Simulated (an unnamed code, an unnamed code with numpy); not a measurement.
# Carriers in SnO2 (Cassiterite), part 2 of 2

How do electrons and holes move in SnO2 (Cassiterite)? Find the band edges, their curvature and the transport coefficients against doping.

unnamed code; DFT PBEsol, scalar-relativistic, plane waves, PAW; PAW set soft_1.

So far, gap on the ground-state mesh (eV): step 2 (a first look on a coarse mesh) 1.18; step 3 (relaxing cell and atoms, k-mesh 6×6×8, smearing width 0.02 eV) 0.925; step 6 (k-mesh 6×6×8, smearing width 0.01 eV, other band count) 0.925.

## 7. Boltzmann transport at constant relaxation time

Boltzmann transport with one relaxation time: doping only moves the chemical potential, and τ drops out of the Seebeck and Hall coefficients.

This step: DFT PBEsol, scalar-relativistic, plane waves, PAW; PAW set soft_1 (unnamed code with numpy post-processing).

This step gave:

```
hole density-of-states mass at 300 K     : 1.48 m_e, all valleys
electron density-of-states mass at 300 K : 0.178 m_e, all valleys; rough where light
gap used                                 : 0.9249 eV
```

Rigid bands, constant relaxation time; rows that the mesh does not resolve are left out; y agrees with x. Transport, by row, the first 40 of 43 rows:

| T (K) | doping (cm^-3, + holes) | mu - E_VBM (eV) | S x (uV/K) | S z (uV/K) | sigma/tau x (1/(Ω m s)) | sigma/tau z (1/(Ω m s)) | kappa_e/tau x (W/(m K s)) | kappa_e/tau z (W/(m K s)) | S² sigma/tau x (W/(m K² s)) | S² sigma/tau z (W/(m K² s)) | R_H, B along z (cm³/C) | Lorenz number (1e-8 V²/K²) | conductivity mass (m_e) | minority/majority carriers | mean S with tau ~ 1/DOS (uV/K) |
| --- | --- | --- | --- | --- | --- | --- | --- | --- | --- | --- | --- | --- | --- | --- | --- |
| 300 | -1.00e21 | 2.201 | -7 | -8.5 | 6.89e19 | 8.18e19 | 5.01e14 | 5.85e14 | 3.35e9 | 5.85e9 | -0.00622 | 2.41 | 0.385 | 4.80e-39 | -2.3 |
| 300 | -3.00e20 | 1.612 | -15.7 | -19.2 | 2.64e19 | 3.24e19 | 1.98e14 | 2.35e14 | 6.53e9 | 1.19e10 | -0.021 | 2.46 | 0.297 | 1.30e-28 | -7.2 |
| 300 | -1.00e20 | 1.298 | -28.3 | -28.1 | 1.08e19 | 1.30e19 | 7.93e13 | 9.08e13 | 8.69e9 | 1.03e10 | -0.0628 | 2.4 | 0.244 | 7.20e-23 | -11.1 |
| 300 | -3.00e18 | 0.9505 | -186.2 | -188.4 | 4.33e17 | 4.79e17 | 2.54e12 | 2.81e12 | 1.50e10 | 1.70e10 | -2.08 | 1.96 | 0.189 | 1.60e-15 | -133.4 |
| 300 | -1.00e18 | 0.9132 | -272.7 | -275.6 | 1.46e17 | 1.61e17 | 8.25e11 | 9.10e11 | 1.09e10 | 1.22e10 | -6.25 | 1.88 | 0.186 | 2.10e-14 | -209.8 |
| 300 | -1.00e17 | 0.8495 | -467.2 | -470.2 | 1.47e16 | 1.61e16 | 8.13e10 | 8.98e10 | 3.22e9 | 3.56e9 | -62.5 | 1.85 | 0.185 | 2.40e-12 | -400.8 |
| 300 | 1.00e17 | 0.1581 | 740.6 | 742.3 | 2.00e15 | 1.43e15 | 1.10e10 | 7.99e9 | 1.10e9 | 7.87e8 | 63 | 1.84 | 1.56 | 2.50e-12 | 686.1 |
| 300 | 1.00e18 | 0.0985 | 542.3 | 544.1 | 2.00e16 | 1.43e16 | 1.10e11 | 7.99e10 | 5.87e9 | 4.23e9 | 6.3 | 1.85 | 1.56 | 2.50e-14 | 488 |
| 300 | 3.00e18 | 0.0697 | 448.1 | 449.8 | 5.98e16 | 4.28e16 | 3.31e11 | 2.40e11 | 1.20e10 | 8.66e9 | 2.1 | 1.85 | 1.56 | 2.70e-15 | 393.9 |
| 300 | 1.00e19 | 0.0372 | 345.7 | 347.5 | 1.99e17 | 1.42e17 | 1.11e12 | 8.04e11 | 2.38e10 | 1.72e10 | 0.63 | 1.86 | 1.57 | 2.30e-16 | 292.2 |
| 300 | 3.00e19 | 0.0051 | 255 | 256.7 | 5.90e17 | 4.24e17 | 3.35e12 | 2.44e12 | 3.84e10 | 2.79e10 | 0.21 | 1.9 | 1.58 | 2.20e-17 | 203 |
| 300 | 1.00e20 | -0.0383 | 163.8 | 165.3 | 1.91e18 | 1.37e18 | 1.14e13 | 8.34e12 | 5.11e10 | 3.76e10 | 0.063 | 2 | 1.63 | 1.20e-18 | 115.7 |
| 300 | 3.00e20 | -0.0972 | 97.4 | 99.4 | 5.33e18 | 3.87e18 | 3.44e13 | 2.57e13 | 5.05e10 | 3.83e10 | 0.021 | 2.17 | 1.75 | 4.20e-20 | 55.8 |
| 300 | 1.00e21 | -0.206 | 49.8 | 57.1 | 1.51e19 | 1.15e19 | 1.04e14 | 8.33e13 | 3.75e10 | 3.76e10 | 0.00629 | 2.32 | 2.03 | 1.90e-22 | 19.2 |
| 600 | -3.00e20 | 1.607 | -32 | -32.2 | 2.66e19 | 3.22e19 | 3.84e14 | 4.62e14 | 2.71e10 | 3.34e10 | -0.0209 | 2.4 | 0.297 | 1.50e-14 | -11.2 |
| 600 | -1.00e20 | 1.29 | -56.6 | -58.5 | 1.08e19 | 1.27e19 | 1.49e14 | 1.76e14 | 3.45e10 | 4.36e10 | -0.0627 | 2.31 | 0.247 | 2.10e-11 | -26.2 |
| 600 | -3.00e19 | 1.091 | -108.4 | -111 | 3.71e18 | 4.25e18 | 4.70e13 | 5.44e13 | 4.36e10 | 5.24e10 | -0.209 | 2.12 | 0.218 | 3.30e-9 | -65.7 |
| 600 | -3.00e18 | 0.9012 | -272.6 | -275.3 | 4.06e17 | 4.55e17 | 4.56e12 | 5.21e12 | 3.02e10 | 3.45e10 | -2.09 | 1.88 | 0.2 | 1.30e-6 | -219.6 |
| 600 | -1.00e18 | 0.8384 | -364 | -366.9 | 1.36e17 | 1.53e17 | 1.51e12 | 1.72e12 | 1.81e10 | 2.06e10 | -6.28 | 1.86 | 0.199 | 1.30e-5 | -307.9 |
| 600 | -1.00e17 | 0.7167 | -560.5 | -563.5 | 1.37e16 | 1.53e16 | 1.56e11 | 1.76e11 | 4.31e9 | 4.87e9 | -62.7 | 1.9 | 0.198 | 0.0014 | -503.2 |
| 600 | 1.00e17 | 0.3756 | 817.5 | 814.2 | 1.78e15 | 1.32e15 | 6.24e10 | 6.45e10 | 1.19e9 | 8.74e8 | 57.5 | 6.47 | 1.74 | 0.0014 | 325.4 |
| 600 | 1.00e18 | 0.2565 | 639.8 | 647.2 | 1.76e16 | 1.30e16 | 1.94e11 | 1.62e11 | 7.20e9 | 5.43e9 | 6.4 | 1.9 | 1.76 | 1.40e-5 | 572.6 |
| 600 | 3.00e18 | 0.1995 | 545.5 | 553 | 5.27e16 | 3.88e16 | 5.70e11 | 4.73e11 | 1.57e10 | 1.19e10 | 2.13 | 1.86 | 1.76 | 1.50e-6 | 483.3 |
| 600 | 1.00e19 | 0.1364 | 442.3 | 449.9 | 1.75e17 | 1.29e17 | 1.90e12 | 1.57e12 | 3.43e10 | 2.62e10 | 0.64 | 1.86 | 1.76 | 1.30e-7 | 380.8 |
| 600 | 3.00e19 | 0.0773 | 349.1 | 356.8 | 5.23e17 | 3.86e17 | 5.69e12 | 4.73e12 | 6.37e10 | 4.92e10 | 0.213 | 1.87 | 1.77 | 1.40e-8 | 288 |
| 600 | 1.00e20 | 0.0074 | 250.3 | 258.6 | 1.71e18 | 1.27e18 | 1.89e13 | 1.59e13 | 1.07e11 | 8.48e10 | 0.0641 | 1.91 | 1.8 | 1.10e-9 | 190.4 |
| 600 | 3.00e20 | -0.0697 | 168 | 178.3 | 4.87e18 | 3.67e18 | 5.62e13 | 4.82e13 | 1.37e11 | 1.17e11 | 0.0214 | 2 | 1.89 | 8.30e-11 | 110.7 |
| 600 | 1.00e21 | -0.189 | 95.6 | 112.2 | 1.41e19 | 1.13e19 | 1.76e14 | 1.60e14 | 1.28e11 | 1.42e11 | 0.00642 | 2.16 | 2.14 | 2.50e-12 | 43.7 |
| 900 | -3.00e20 | 1.599 | -47.8 | -47.8 | 2.64e19 | 3.19e19 | 5.60e14 | 6.71e14 | 6.04e10 | 7.30e10 | -0.0209 | 2.35 | 0.299 | 1.10e-9 | -17.4 |
| 900 | -1.00e20 | 1.277 | -83.5 | -85.9 | 1.05e19 | 1.25e19 | 2.10e14 | 2.48e14 | 7.36e10 | 9.22e10 | -0.0629 | 2.21 | 0.252 | 2.10e-7 | -41.9 |
| 900 | -3.00e19 | 1.066 | -149.7 | -152.9 | 3.57e18 | 4.12e18 | 6.45e13 | 7.55e13 | 7.99e10 | 9.63e10 | -0.21 | 2.02 | 0.225 | 1.10e-5 | -98.6 |
| 900 | -1.00e19 | 0.9403 | -229.3 | -232.6 | 1.25e18 | 1.43e18 | 2.14e13 | 2.49e13 | 6.57e10 | 7.72e10 | -0.631 | 1.92 | 0.215 | 1.60e-4 | -175.2 |
| 900 | -3.00e18 | 0.8316 | -326.5 | -330 | 3.83e17 | 4.36e17 | 6.58e12 | 7.57e12 | 4.08e10 | 4.74e10 | -2.1 | 1.92 | 0.212 | 0.0022 | -270.2 |
| 900 | -1.00e18 | 0.7433 | -414.8 | -419.2 | 1.31e17 | 1.49e17 | 2.76e12 | 2.99e12 | 2.25e10 | 2.61e10 | -6.16 | 2.3 | 0.21 | 0.02 | -360.4 |
| 900 | -1.00e17 | 0.6167 | -472.8 | -500.4 | 2.78e16 | 3.10e16 | 3.32e12 | 2.86e12 | 6.22e9 | 7.77e9 | -27.3 | 12.2 | - | 0.51 | -495.2 |
| 900 | 1.00e17 | 0.5645 | -339.3 | -413.9 | 1.66e16 | 1.77e16 | 5.09e12 | 4.41e12 | 1.91e9 | 3.03e9 | -38.6 | 31.9 | - | 0.51 | -545.4 |
| 900 | 1.00e18 | 0.4397 | 485.9 | 421.3 | 1.83e16 | 1.52e16 | 4.66e12 | 5.06e12 | 4.32e9 | 2.71e9 | -1.82 | 30.8 | 1.66 | 0.021 | -480.5 |
| 900 | 3.00e18 | 0.3558 | 578.2 | 582.4 | 4.69e16 | 3.69e16 | 2.46e12 | 2.69e12 | 1.57e10 | 1.25e10 | 1.77 | 6.47 | 1.94 | 0.0024 | 47.6 |
| 900 | 1.00e19 | 0.262 | 500.6 | 516.8 | 1.53e17 | 1.20e17 | 3.00e12 | 2.95e12 | 3.84e10 | 3.19e10 | 0.648 | 2.34 | 1.99 | 2.10e-4 | 370.4 |
| 900 | 3.00e19 | 0.1753 | 409.1 | 426.5 | 4.56e17 | 3.57e17 | 7.60e12 | 7.23e12 | 7.64e10 | 6.49e10 | 0.22 | 1.96 | 2 | 2.30e-5 | 334.1 |

Mean of the diagonal. Table of Seebeck coefficient by p-type doping:

| p-type doping (cm^-3) | 300 K (μV/K) | 600 K (μV/K) | 900 K (μV/K) |
| --- | --- | --- | --- |
| 1.0e17 | 741 | 816 | -364 |
| 1.0e18 | 543 | 642 | 464 |
| 3.0e18 | 449 | 548 | 580 |
| 1.0e19 | 346 | 445 | 506 |
| 3.0e19 | 256 | 352 | 415 |
| 1.0e20 | 164 | 253 | 314 |
| 3.0e20 | 98.1 | 171 | 228 |
| 1.0e21 | 52.3 | 101 | 147 |

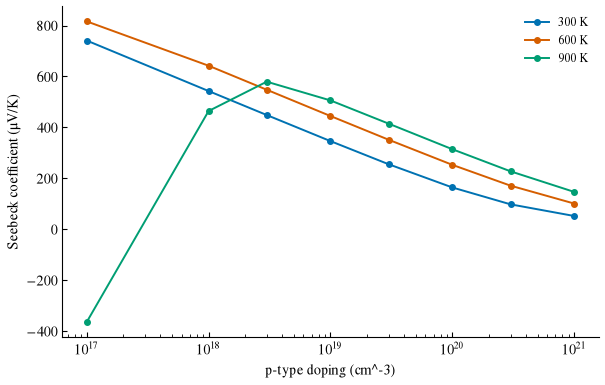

Seebeck coefficient, plotted against p-type doping.

The density of states has structure finer than the step of the table below, so its rows give means over 0.25 eV, whole bins alone (the curve runs from -1.5 to 2.42 eV). Peaks (eV: height): -1.240: 10.6, -1.080: 9.19, -0.760: 13.1.

Density of states against energy, zero at the valence-band maximum; means over each step:

| energy (eV) | density of states (states/eV/cell) |
| --- | --- |
| -1.25 | 8.07 |
| -1.00 | 8.01 |
| -0.75 | 9.07 |
| -0.50 | 2.24 |
| -0.25 | 0.784 |
| 0.00 | 0.117 |
| 0.25 | 0 |
| 0.50 | 0 |
| 0.75 | 0 |
| 1.00 | 0.0101 |
| 1.25 | 0.0305 |
| 1.50 | 0.0495 |
| 1.75 | 0.0715 |
| 2.00 | 0.0962 |
| 2.25 | 0.123 |

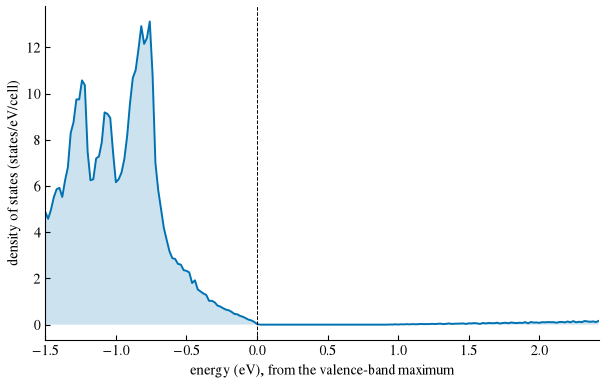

Density of states, plotted against energy.

The hot, lightly doped rows show conduction by both carriers. Its onset is set by the gap, which a semilocal level does not get right.

Settings: bands on 10×10×16 points, 1240 star functions (5 a point), sums on 60×60×90; no shift of the gap.

The thermal density-of-states mass of electrons, 0.18 mₑ, agrees with 0.18 mₑ from the curvature and the valley count.

## 8. Results

```yaml
gap: 0.925 eV, direct
valence_band_maximum: Γ
conduction_band_minimum: Γ
electron_masses_m: 0.168, 0.186, 0.186
hole_masses_m: 1.26, 1.26, 1.75
seebeck_coefficient_at_300_k_p_type_1e19_cm_minus3_x_y_z: 346, 346, 348 µV/K
```

In words: SnO2 (Cassiterite) has a direct gap of 0.92 eV at this level, from Γ to Γ, with conductivity masses of 0.18 mₑ (from the curvature) for electrons and 1.4 mₑ for holes. The conduction valley is nearly isotropic. At 1e20 cm⁻³ and 300 K the power factor over τ is larger for holes, by a factor of 5.1; equal relaxation times are assumed, which favours heavy bands. At low doping and high temperature, carriers excited across this gap cut the Seebeck coefficient and raise the Lorenz number. Between 1e17 and 1e18 cm⁻³ the Seebeck coefficient of holes falls by 198 µV/K, the (k/e) ln 10 = 198 µV/K a decade of a non-degenerate gas. Semilocal functionals usually give gaps that are too small, and light masses that are too light along with them. Spin–orbit coupling is left out, which can shift and split bands of the heavier elements. The PAW files were made for PBE, whichever functional acts on the valence electrons.

Computed beside measured:

| quantity | measured | PBEsol |
| --- | --- | --- |
| band gap (least gap) (eV) | 3.6 | 0.92 (-2.68 eV) |

Measured values from pmc:9565917 (2022).

**Verdict.** The band gap is off by -2.68 eV. Local and semilocal functionals usually give gaps below the measured ones. Spin-orbit coupling, left out here, can change the gap with such heavy elements. Zero-point and thermal motion shift the measured gap.

Wall times in the study that this comes from, which may hold more runs than are used here (unnamed code, PBEsol, SnO2, 6 atoms, cutoff 600 eV), all on 4 threads of Arm Neoverse V1, shared host:

| run | k-mesh | dense mesh | runs | wall time |
| --- | --- | --- | --- | --- |
| SCF | 4×4×6 | – | 1 | 1.5 s |
| cell relaxation | 6×6×8 | – | 2 | 6.3 to 17 s each |
| SCF, dense-mesh levels and bands, from a saved state | 6×6×8 | 10×10×16 | 1 | 11 s |
| SCF and states at listed k-points, from a saved state | 6×6×8 | – | 1 | 7.2 s |

Each time is that of one step. Some steps read the files of earlier runs, which need not all be listed here.

[Launcher and loader lines and one remark on files are left out of these logs.]

[Logs are printed without paths, hosts, clocks, repeated set-up lines and the standing remarks that a program may print on its own settings, such as how far it seeks lower states.]

[Hosts, paths, dates, database ids (printed as entryN), source tags and the programs' standing remarks are cut or masked in the printed files.]
